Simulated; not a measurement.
Consider GaSe (model structure).

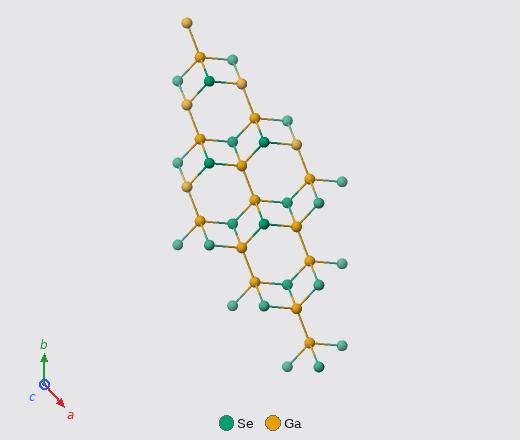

The structure (selenium teal, gallium orange). 2×2×1 cells are drawn. Some periodic images of atoms are drawn too.

The cell holds 4 atoms: 2 Se and 2 Ga. Its edges and angles: a = 5.344 Å, b = 5.344 Å, c = 18.220 Å, α = 90.0°, β = 90.0°, γ = 138.0°. All In replaced by Ga in a single layer of InSe. Vacuum lies along c.

```xyz
4
Lattice="5.3415 0.1566 0.0000 -4.0767 3.4550 0.0000 0.0000 0.0000 18.2200" Properties=species:S:1:pos:R:3
Se    1.5332    1.4903    7.5004
Se   -2.4663    2.8910   10.7196
Ga    0.0293   -0.0103    8.8157
Ga    3.1143    0.9366    9.4043
```

Method: DFT, PBE, plane-wave PAW, default files, with spin-orbit coupling, independent-particle optical response without local fields. Settings: response mesh 14×14×1, line width 0.1 eV, cutoff 420 eV, fixed occupations, spin orbit on, geometry relaxed. Values taken over the cell's volume include its vacuum. Excitons and phonon-assisted transitions are missing, and so are local fields; PBE gaps are as a rule too small, which pulls the onset down and the polarisability up.

**Question.** Predict the Im polarisability per area against photon energy.

Light drives vertical transitions, so the absorption sets in only above the least direct gap, 2.05 eV, apart from the broadening. The most distinct maxima of the Im polarisability per area (E ∥ x) lie at 3.15, 4.20 and 5.15 eV, the highest at 3.15 eV. It passes 3 % of its top at 2 eV.

The Im polarisability per area has structure finer than the step of the table below, so its rows give means over 0.5 eV, whole bins alone (the curve runs from 0 to 12 eV). Peaks (eV: height): E ∥ x 3.15: 9.47, 4.20: 5.63, 5.15: 5.86; E ∥ y 3.65: 6.47, 4.85: 9.21.

The Im polarisability per area by photon energy; means over each step:

| photon energy (eV) | E ∥ x (Å) | E ∥ y (Å) |
| --- | --- | --- |
| 1.5 | 0 | 0 |
| 2.0 | 1.01 | 0.160 |
| 2.5 | 2.34 | 0.766 |
| 3.0 | 5.31 | 1.61 |
| 3.5 | 4.31 | 4.02 |
| 4.0 | 4.26 | 5.73 |
| 4.5 | 3.25 | 7.58 |
| 5.0 | 4.77 | 7.72 |
| 5.5 | 3.69 | 4.34 |
| 6.0 | 3.30 | 3.11 |
| 6.5 | 3.21 | 2.79 |
| 7.0 | 2.05 | 1.82 |
| 7.5 | 2.13 | 1.99 |
| 8.0 | 1.30 | 1.60 |
| 8.5 | 1.25 | 1.11 |
| 9.0 | 1.38 | 1.08 |
| 9.5 | 0.849 | 0.935 |
| 10.0 | 0.812 | 0.916 |
| 10.5 | 0.746 | 0.527 |
| 11.0 | 0.874 | 0.472 |
| 11.5 | 0.528 | 0.359 |

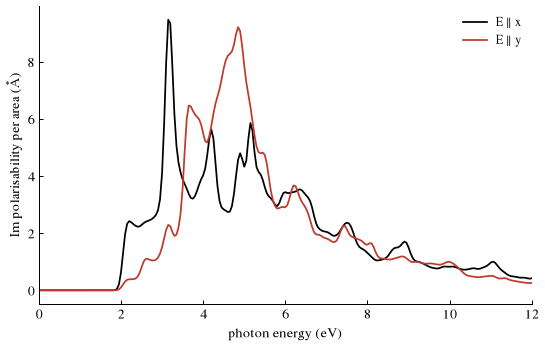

Im polarisability per area, plotted against photon energy.

The run (SCF and optical response, PBE, spin-orbit, GaSe, 4 atoms, k-mesh 8×8×1, cutoff 420 eV, dense mesh 14×14×1) took 14 min on 4 threads of Intel Xeon Platinum 8488C (Sapphire Rapids), shared host.

[Logs are printed without paths, hosts, clocks, repeated set-up lines and the standing remarks that a program may print on its own settings, such as how far it seeks lower states.]

[Hosts, paths, dates, database ids (printed as entryN), source tags and the programs' standing remarks are cut or masked in the printed files.]
